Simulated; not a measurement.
This input was run:

```
crystal:
  lattice:
    - [2.8362844918, 0.0, 0.0]
    - [-1.4181422459, 2.4562944222, 0.0]
    - [0.0, 0.0, 39.9748362768]
  atoms:
    - { symbol: Al, position: [0.3333333333, 0.6666666667, 0.2126337664] }
    - { symbol: Al, position: [0.0, 0.0, 0.2709338767] }
    - { symbol: Al, position: [0.6666666667, 0.3333333334, 0.329233987] }
    - { symbol: Al, position: [0.0, 0.0, 0.3875340974] }
    - { symbol: Al, position: [0.3333333333, 0.6666666667, 0.4458342076] }
    - { symbol: Al, position: [0.0, 0.0, 0.503520178] }
    - { symbol: Al, position: [0.6666666667, 0.3333333334, 0.5614996803] }
    - { symbol: Al, position: [0.0, 0.0, 0.6197912] }
    - { symbol: Al, position: [0.3333333333, 0.6666666667, 0.6776229413] }
    - { symbol: Al, position: [0.0, 0.0, 0.7366719062] }
    - { symbol: C, position: [0.0, 0.5, 0.7631784201] }
basis:
  ecutwfc: 420
kpoints:
  mp_grid: { grid: [12, 12, 1] }
hamiltonian:
  xc: pbesol
scf:
  occupations: { method: gaussian, width: 0.1 }
output:
  forces: true
  stress: true
  eigenvalues: true
  write_density: true
  write_potential: true
  elf: true
  volumetric_format: npy
efield:
  axis: 3
  dipole_correction: true
  ramp_width: 0.04
```

Command:
```bash
dft run input.yaml --threads 1 --pin off --max-ram 2560MiB --backend cpu --events-out ev --progress --plain --runs-dir out
```

What does the potential across the slab give for the work function?

The work function is 7.00 eV at the right face and 4.10 eV at the left. The vacuum level is 2.90 eV higher at the right than at the left, so the slab carries a dipole along its normal; the ramp in the vacuum, at or near the edge of the plot, is the dipole correction that keeps each side flat. The outermost atoms are 22.0 Å apart, which leaves 18.0 Å of vacuum in a cell 40.0 Å high.

The atoms aren't at rest in this cell (largest force 2.8 eV/Å), so the relaxed material can differ.

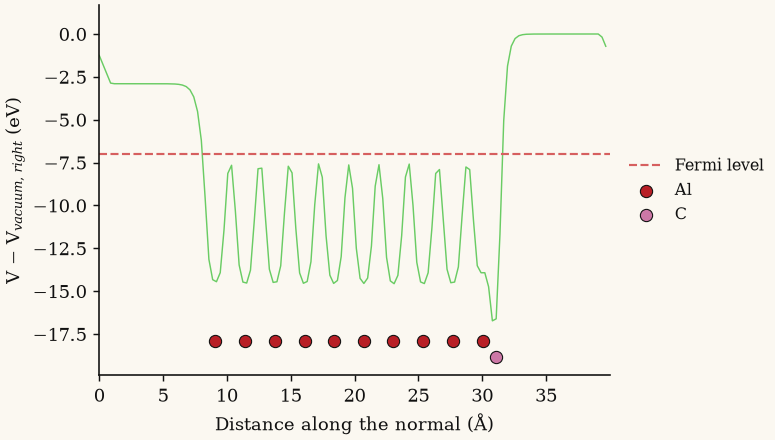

Plane-averaged electrostatic potential energy of an electron across the slab; circles at the bottom mark the heights of the atoms.

The PBEsol single point behind this (11 atoms in its input) needed 43 s of wall time on one thread of Intel Xeon Platinum 8259CL (Skylake/Cascade Lake), with a peak memory of 0.62 GiB. The host was shared, so the time is rough. The program was a development build.
